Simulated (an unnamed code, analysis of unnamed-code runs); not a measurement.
# V_F in KAuF4 (I4/mcm), charge 0, part 2 of 2

How does the lattice of KAuF4 (I4/mcm) respond to V_F at charge 0, and which states lie at the filling edge? The model is a cell of 48 host atoms with 1 F taken out.

unnamed code; plane-wave PAW DFT, LDA; relaxation and single points of a defect supercell.

So far: The starting structure; Relaxing the atoms, LDA.

**2. Relaxing the atoms, LDA (continued)**

Level of this step: plane-wave PAW DFT, LDA; relaxation of all atoms of a defect supercell (unnamed code).

Relaxation path:

| step | energy less that of the first step (eV) | largest force component (eV/Å) |
| --- | --- | --- |
| 1 | 0.0000 | 3.0202 |
| 2 | -0.9001 | 0.7832 |
| 3 | -0.9622 | 0.1848 |
| 4 | -0.9732 | 0.1144 |
| 5 | -0.9901 | 0.0217 |
| 6 | -0.9908 | 0.0078 |
| 7 | -0.9909 | 0.0050 |

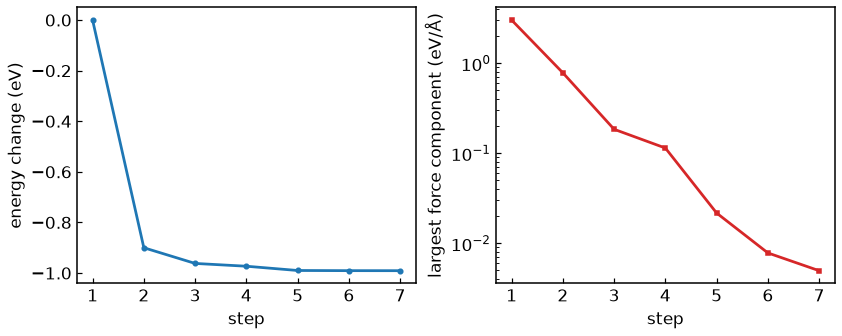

Energy and largest force along the relaxation.

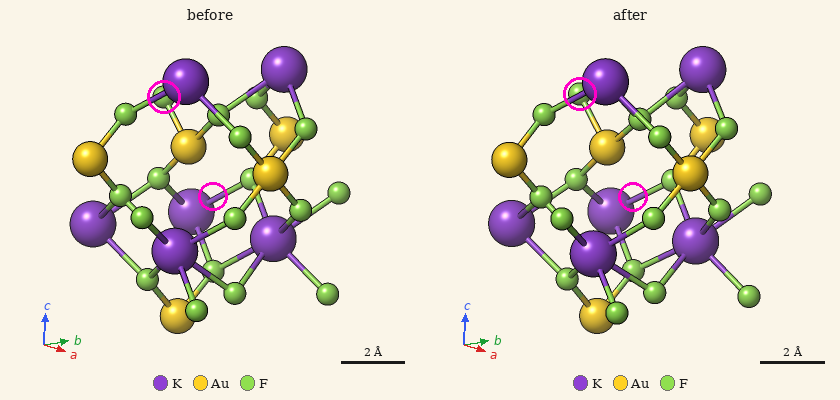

Before and after: the atoms that start within 5 Å of the centre. F17, which moves most, is ringed if it is among them. A ring with no atom in it marks the empty centre.

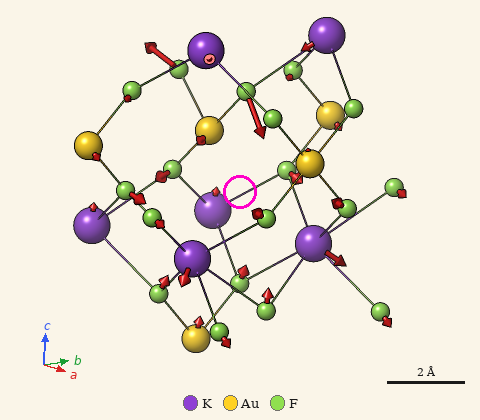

Displacements in the relaxation from the typed sites near the centre, exaggerated, the mean shift taken out; the longest in the cell stands for 0.18 Å. A ring marks the centre wherever it is empty.

The atoms that moved most (Å, from the sites as typed, ahead of the random displacement, the mean shift of all atoms taken out):

| atom | dx | dy | dz | length |
| --- | --- | --- | --- | --- |
| F17 | -0.121 | -0.121 | 0.047 | 0.177 |
| F32 | 0.068 | 0.068 | -0.128 | 0.160 |
| F33 | 0.040 | 0.040 | -0.077 | 0.095 |
| K3 | 0.077 | -0.015 | -0.050 | 0.093 |
| K8 | -0.015 | 0.077 | -0.050 | 0.093 |
| F25 | -0.040 | -0.039 | -0.071 | 0.090 |
| F29 | 0.053 | 0.062 | -0.020 | 0.084 |
| F45 | 0.064 | 0.050 | -0.017 | 0.084 |

The largest force component ends at 0.0050 eV/Å, within the tolerance of 0.01 eV/Å. The energy fell by 0.99 eV, counted from the randomly displaced start.

The atoms nearest to the centre after the run:

| atom | distance (Å) |
| --- | --- |
| Au9 | 1.913 |
| F32 | 2.543 |
| K8 | 2.685 |
| K3 | 2.697 |
| F21 | 2.812 |
| F30 | 2.992 |
| F46 | 2.999 |
| F45 | 3.004 |
| F29 | 3.021 |
| Au15 | 3.037 |

**3. Single point**

This run also reports how far each state near the gap is spread, and the spin density at the nuclei.

The input, q0_M1.point/input.yaml:

```yaml
crystal:
  checkpoint: "../q0_M1.relax_smeared.run"
  host: checkpoint
basis:
  ecutwfc: 420
  xc_grid: 2
hamiltonian:
  xc: lda
kpoints:
  mp_grid: { grid: [1, 1, 1] }
magnetization:
  spin_polarized: true
  initial_magnetization: 1
  spin_locking: { lock_magnetization: hard }
scf:
  occupations: { method: fermi_dirac, width: 0.01 }
  max_iter: 100
output:
  forces: true
  eigenvalues: true
  charged_corrections:
    epsilon: [2.29, 2.29, 2.43]
    static_epsilon: [4.58, 4.58, 4.68]
    defect_position: [0.417098, 0.25, 0.3799]
  eigenstates: { localisation: true }
  populations: true
  efg: {}
  band_densities: [{ bands: [v1, v1] }, { bands: [c1, c1] }]
  write_density: true
  write_potential: true
  volumetric_format: npy
  elf: true
checkpoint:
  write: "../q0_M1.point.run"
  compress: false
  write_wavefunctions: false
  write_every: 100000
```

The run is started by

```console
dft run input.yaml --threads 4 --pin off --max-ram 7536MiB --backend cpu --events-out ev --progress --plain --runs-dir out
```

Numbers of over 12 decimals in the logs are rounded to 6 here.

What it wrote:

```text
[...]
crystal.checkpoint: the structure is that of <dir>, a `relax` run, at its step 7: its result, under lda at a charge of 0 e; 47 atoms read, 2 with a starting moment; this run starts in the magnetic order that was found there; [...]
Au: output.efg is read without spin–orbit coupling, which moves field gradients at and beside such atoms by some per cent and up to a factor of two; PAW files take it under magnetization.noncollinear and magnetization.spin_orbit
[...]
Crystal: 47 atoms, lattice volume = 748.004 Å³
Basis set: ecut = 420 eV, 14613 PW (Γ), exchange–correlation on 120×120×150 points (8 copies of the dense FFT grid, shifted against one another)
Bands: 268, of which v1, the nominal top of the filled ones, is band 221 counted from 1 (220 counted from 0)
Symmetry: 1 space group operations
[...]
k-points: 1
[...]
Starting moments: Σ|m| = 1 μB on 2 of 47 sites
[...]
SCF iter   1: F=—  HF=-139529.319823 eV  |F-HF|=—  |Δ(HF+E_count)|=         —  Δρ=6.52e-2 (↑6.22e-2 ↓6.52e-2)  dr2=1.09e2  dr2_m=5.56e-1  M=1.000 μB ∫|m|=1.125 μB  β_m=0.30  ethr=3.10e-3  ⟨swp⟩=7.0  Hψ=2170  notcnv=0  defer=34
[...]
SCF iter  15: F=-139490.956520 eV  HF=-139490.956520 eV  |F-HF|=4.77e-8  |Δ(HF+E_count)|=   2.04e-9  Δρ=2.05e-6 (↑1.67e-6 ↓2.05e-6)  dr2=7.41e-8  dr2_m=8.90e-10  M=1.000 μB ∫|m|=1.050 μB  ethr=2.27e-11  ⟨swp⟩=19.0  Hψ=4593  notcnv=0
SCF 1 converged in 15 iterations: F = -139490.956520 eV  dr2 = 7.41e-8
[...]
SCF converged after 15 iterations
[...]
Magnetization: 1.0000 μB (221.0000 up, 220.0000 down)
Absolute magnetization: 1.0456 μB (∫|ρ↑−ρ↓|, with the PAW one-centre terms)
[...]
Per-site moments (μB) at R_I (Å): [(0.000764241, 1.040422), (0.000209688, 1.046500), (0.000414719, 1.055699), [... 44 left out ...]
Free energy (F): -139490.956520 eV
[...]
Internal energy: -139490.956520 eV  (E = F + TS)
E sigma→0 (E₀):  -139490.956520 eV
Fermi energy:    4.628143 (↑ 5.019631, ↓ 4.381550) eV
[...]
--- Forces (eV/Å), atoms counted from 1 ---
  atom   1  K     -0.00146446     0.00192322     0.00012028
  atom   2  K     -0.00042235     0.00005332     0.00035502
  atom   3  K     -0.00000960    -0.00162833     0.00008210
  [... 4 atoms left out ...]
  atom   8  K     -0.00126138    -0.00014150     0.00032898
  atom   9  Au     0.00190885     0.00188494     0.00299489
  [... 5 atoms left out ...]
  atom  15  Au     0.00087017     0.00111763     0.00327126
  [... 5 atoms left out ...]
  atom  21  F     -0.00302421    -0.00332924    -0.00495774
  [... 7 atoms left out ...]
  atom  29  F     -0.00001304    -0.00009430    -0.00066313
  atom  30  F     -0.00349078     0.00288337    -0.00339230
  [... 1 atom left out ...]
  atom  32  F     -0.00054936    -0.00054745    -0.00089441
  [... 12 atoms left out ...]
  atom  45  F     -0.00056173     0.00025841    -0.00045392
  atom  46  F      0.00290943    -0.00353899    -0.00299307
  [... 1 atom left out ...]
  max |Σ_I F_I| component: 1.64e-4 eV/Å
--- PAW observables at the nuclei: V_zz in 10²¹ V/m², potentials from the cell's mean, atoms counted from 1 ---
  [... 4 lines on atoms farther from the defect left out ...]
  atom   3  K  V_zz =    +1.875420   η = 0.0728   by run symmetry: allowed
            electrostatic potential = -2066.753099 V   contact ρ = 34516.180103 e/Å³   contact ρ_s (e/Å³): all electrons +0.028525, valence +0.028240
  [... 8 lines on atoms farther from the defect left out ...]
  atom   8  K  V_zz =    +1.870176   η = 0.0697   by run symmetry: allowed
[...]
atom   9  Au V_zz =   +16.822164   η = 0.8125   by run symmetry: allowed
[...]
atom  15  Au V_zz =   -28.807684   η = 0.0799   by run symmetry: allowed
[...]
atom  21  F  V_zz =   +18.101867   η = 0.0248   by run symmetry: allowed
[...]
atom  29  F  V_zz =   +21.606156   η = 0.0214   by run symmetry: allowed
[...]
atom  30  F  V_zz =   +21.664822   η = 0.0461   by run symmetry: allowed
[...]
atom  32  F  V_zz =   +17.726883   η = 0.0798   by run symmetry: allowed
[...]
atom  45  F  V_zz =   +21.601723   η = 0.0215   by run symmetry: allowed
[...]
atom  46  F  V_zz =   +21.666261   η = 0.0462   by run symmetry: allowed
[...]
--- Band table (eV) ---
[...]
--- Löwdin populations: 47 sites ---
  site symbol       q [e]    m [muB]
     0      K      8.1706     0.0010
     1      K      8.1707     0.0002
     2      K      8.1673     0.0062
  [... 4 atoms left out ...]
     7      K      8.1673     0.0062
     8     Au     17.9186     0.5632
  [... 5 atoms left out ...]
    14     Au     17.4795     0.0020
  [... 5 atoms left out ...]
    20      F      7.5710     0.0533
  [... 7 atoms left out ...]
    28      F      7.5272     0.0057
    29      F      7.5318     0.0000
  [... 1 atom left out ...]
    31      F      7.5704     0.0514
  [... 12 atoms left out ...]
    44      F      7.5271     0.0058
    45      F      7.5318     0.0000
  [... 1 atom left out ...]
  spilling = 0.004328 (of n_electrons = 441.000000)
--- Band densities, each state counted as filled ---
  window                                       electrons  max residual (eV)  cut levels
  bands: [v1, v1]                    1.000000 + 1.000000             3.1e-4           0
  bands: [c1, c1]                    1.000000 + 1.000000             1.2e-4           0
```

It took 27 s on 4 threads of Arm Neoverse V1, shared host; peak memory 1.4 GiB; 1.7 min of CPU time.

Reading the cycles: dr2 is the Hartree energy of the density residual (eV), the measure of convergence; HF is the Harris–Foulkes estimate of the energy, which meets the free energy F at convergence.

From eigenstates.tsv, first k-point; energies on the run's zero. The participation number counts the atoms that a state is spread over, of 47; bands count from 0.

| spin | band | energy (eV) | occupation | participation | largest share on | share |
| --- | --- | --- | --- | --- | --- | --- |
| down | 214 | 3.229 | 1.00 | 7.3 | Au10 | 0.28 |
| down | 215 | 3.326 | 1.00 | 11.0 | Au12 | 0.18 |
| down | 216 | 3.338 | 1.00 | 10.9 | Au15 | 0.19 |
| down | 217 | 3.568 | 1.00 | 4.4 | Au9 | 0.42 |
| down | 218 | 3.629 | 1.00 | 2.5 | Au9 | 0.57 |
| down | 219 | 3.804 | 1.00 | 3.7 | Au9 | 0.45 |
| down | 220 | 4.959 | 0.00 | 2.6 | Au9 | 0.57 |
| down | 221 | 5.743 | 0.00 | 13.2 | Au13 | 0.15 |
| down | 222 | 5.806 | 0.00 | 8.5 | Au10 | 0.22 |
| down | 223 | 5.905 | 0.00 | 12.7 | Au16 | 0.16 |
| down | 224 | 5.964 | 0.00 | 4.7 | Au11 | 0.41 |
| up | 215 | 3.325 | 1.00 | 11.1 | Au12 | 0.18 |
| up | 216 | 3.338 | 1.00 | 11.0 | Au15 | 0.19 |
| up | 217 | 3.416 | 1.00 | 6.0 | Au9 | 0.34 |
| up | 218 | 3.514 | 1.00 | 2.5 | Au9 | 0.55 |
| up | 219 | 3.645 | 1.00 | 3.9 | Au9 | 0.42 |
| up | 220 | 4.298 | 1.00 | 2.9 | Au9 | 0.55 |
| up | 221 | 5.742 | 0.00 | 13.2 | Au13 | 0.15 |
| up | 222 | 5.803 | 0.00 | 8.7 | Au10 | 0.21 |
| up | 223 | 5.904 | 0.00 | 12.7 | Au16 | 0.16 |
| up | 224 | 5.961 | 0.00 | 4.7 | Au11 | 0.40 |
| up | 225 | 6.039 | 0.00 | 11.9 | Au14 | 0.19 |

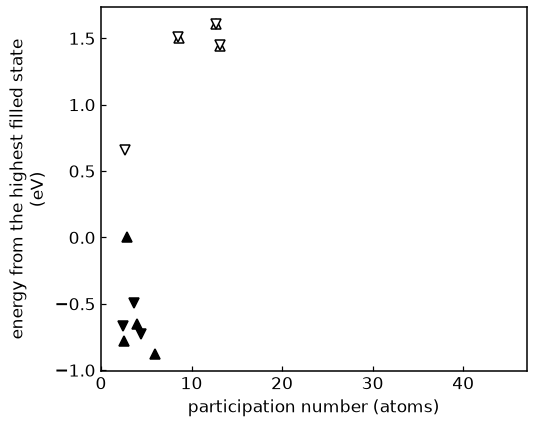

States next to the filling edge at the first k-point: energy against spread. Filled marks are occupied, open marks empty; triangles up and down are the spins.

Under LDA at the zone centre alone, the highest filled state is spin up, spread over 3 of 47 atoms, and the lowest empty one, 0.66 eV above it, is spin down, spread over 3 of 47 atoms.

Löwdin populations of the atoms near the centre, and their excess over far atoms of the same element, which can also hold differences between inequivalent host sites (the log counts sites from 0):

| atom | distance from the centre (Å) | electrons | excess |
| --- | --- | --- | --- |
| Au9 | 1.91 | 17.919 | 0.433 |
| F32 | 2.54 | 7.570 | 0.046 |
| K8 | 2.68 | 8.167 | -0.003 |
| K3 | 2.70 | 8.167 | -0.003 |
| F21 | 2.81 | 7.571 | 0.047 |
| F30 | 2.99 | 7.532 | 0.008 |
| F46 | 3.00 | 7.532 | 0.008 |
| F45 | 3.00 | 7.527 | 0.003 |

The largest moments in the atoms' spheres: Au9 0.34, F17 0.23, F21 0.04, F32 0.04, F45 0.01, F29 0.01 μB.

Contact couplings A = (2/3) μ0 ge μB gN μN ρs / (2S h), for each element's most abundant magnetic isotope:

| atom | isotope | distance from the centre (Å) | contact spin density (e/Å³) | A (MHz) |
| --- | --- | --- | --- | --- |
| Au9 | 197Au | 1.91 | 34.5 | 397.7 |
| F17 | 19F | 3.98 | 0.608 | 378.9 |
| F45 | 19F | 3.00 | 0.0653 | 40.7 |
| F29 | 19F | 3.02 | 0.0642 | 40.0 |
| F21 | 19F | 2.81 | 0.0503 | 31.4 |
| F32 | 19F | 2.54 | 0.0342 | 21.3 |
| F26 | 19F | 6.87 | 0.0125 | 7.8 |
| F37 | 19F | 4.05 | 0.0100 | 6.2 |
| F41 | 19F | 4.04 | 0.00971 | 6.1 |
| F22 | 19F | 7.42 | 0.00700 | 4.4 |

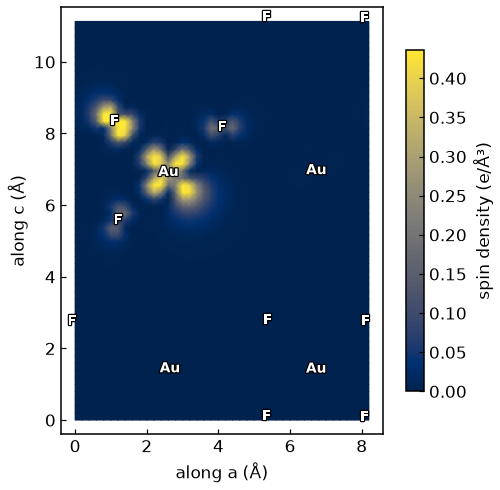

Spin density in the ac plane at fractional y = 0.250, through the centre, with atoms of Au and F within 0.45 Å of it.

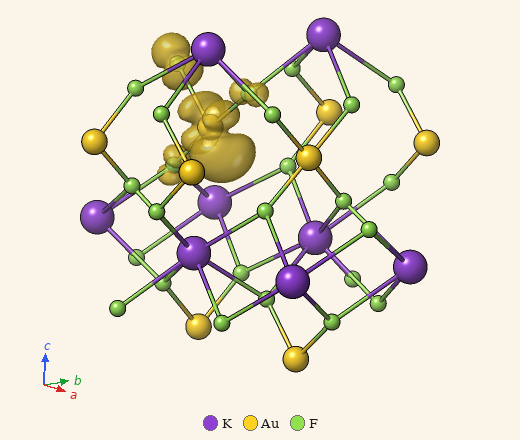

Surface of spin density = 0.041 e/Å³, which holds about 70 % of the integral of its size. Atoms within 5.5 Å of the centre are drawn.

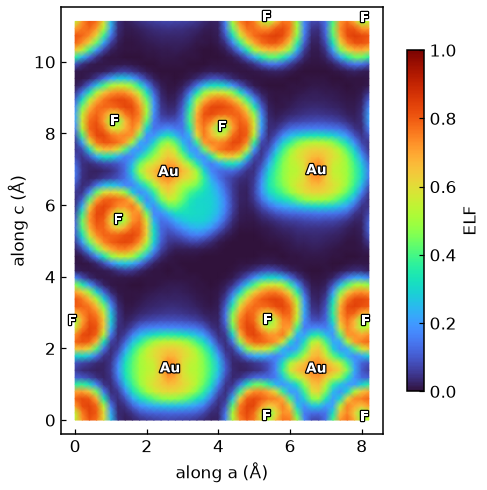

ELF in the ac plane at fractional y = 0.250, through the centre, with atoms of Au and F within 0.45 Å of it. It is the smooth field of the valence electrons, not physical close to the nuclei.

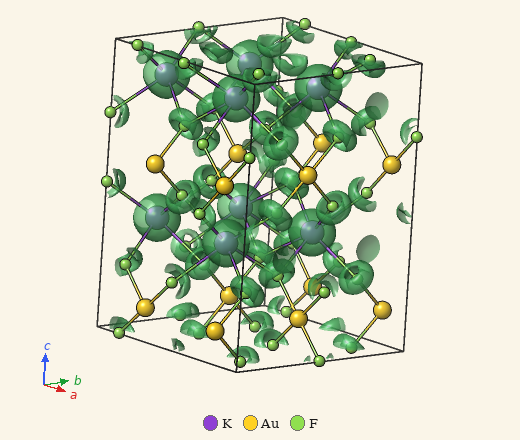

Surface of ELF = 0.81. Bonds to atoms that aren't drawn are left out.

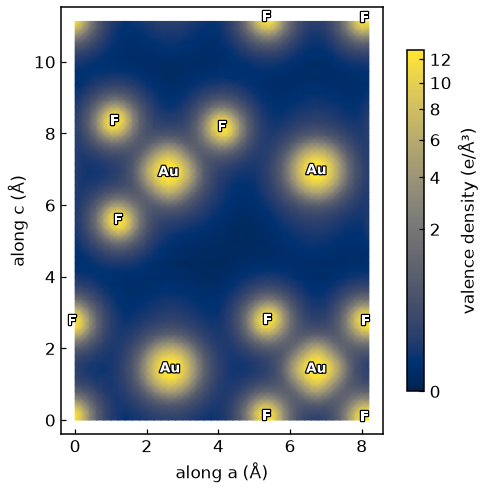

Valence density in the ac plane at fractional y = 0.250, through the centre, with atoms of Au and F within 0.45 Å of it. It is the smooth field of the valence electrons, not physical close to the nuclei. The colour scale is stretched toward low values.

From the caveats of place-levels on the LDA run of this state at the zone centre alone, each cut to its opening words:

- charge 0 (1 μB): its only k-point is the zone centre, where a defect's energies can be off by tenths of an eV or more
- charge 0 (1 μB): its displacements don't fall off away from the defect: farther atoms stand 0.054 Å off the host's places
- charge 0 (1 μB): it set out from the moments of a save, which an earlier run chose
- charge 0 (1 μB): flagged: stability check not made

**4. Results**

| Property | Result |
| --- | --- |
| charge | 0 |
| total moment | 1.00 μB, locked in the input |
| energy gained in the first finished relaxation of this state as set up | 0.99 eV, from the randomly displaced start |
| largest displacement from the ideal sites | 0.18 Å |
| atoms nearest to the centre | Au 1.91, F 2.54, K 2.68, K 2.70, F 2.81, F 2.99, F 3.00, F 3.00, F 3.02, Au 3.04 Å |
| highest filled state at the first k-point | spin up, spread over 3 of 47 atoms |
| lowest empty state at the first k-point | 0.66 eV above it, spin down, spread over 3 of 47 atoms |
| largest moment in an atom's sphere | 0.34 μB on Au9 |
| largest contact hyperfine coupling | 398 MHz (197Au, Au9) |

**Reading.** At charge 0 the cell relaxes by 0.99 eV from its start (a figure that depends in part on that start) in its first finished relaxation; after the last one (LDA) atoms stand up to 0.18 Å from the ideal sites; at the first k-point the highest filled state is spread over 3 of 47 atoms and the lowest empty one lies 0.66 eV above it. place-levels (LDA) holds charge 0 at 1 μB. The energy fell by 0.991 eV from the randomly displaced start; against the sites as typed, F17 ends farthest off, by 0.18 Å, once the mean shift is taken out. What this leaves open: sampling at the zone centre alone can move energies of charged and open-shell states by tenths of an eV or more in cells of this size; the images are only 8.2 Å apart; LDA makes the gap too small and tends to spread out bound carriers; spin–orbit coupling, which can matter with heavy atoms, is left out.

[Logs are printed without paths, hosts, clocks, repeated set-up lines and the standing remarks that a program may print on its own settings, such as how far it seeks lower states.]

[Hosts, paths, dates, database ids (printed as entryN), source tags and the programs' standing remarks are cut or masked in the printed files.]

[A defect's name tells the site on which it was built; relaxed atoms can leave that site.]

[For some hosts the program warned that the k-mesh of the response run may be too coarse for force constants and the static dielectric constant; such warnings are not shown here.]
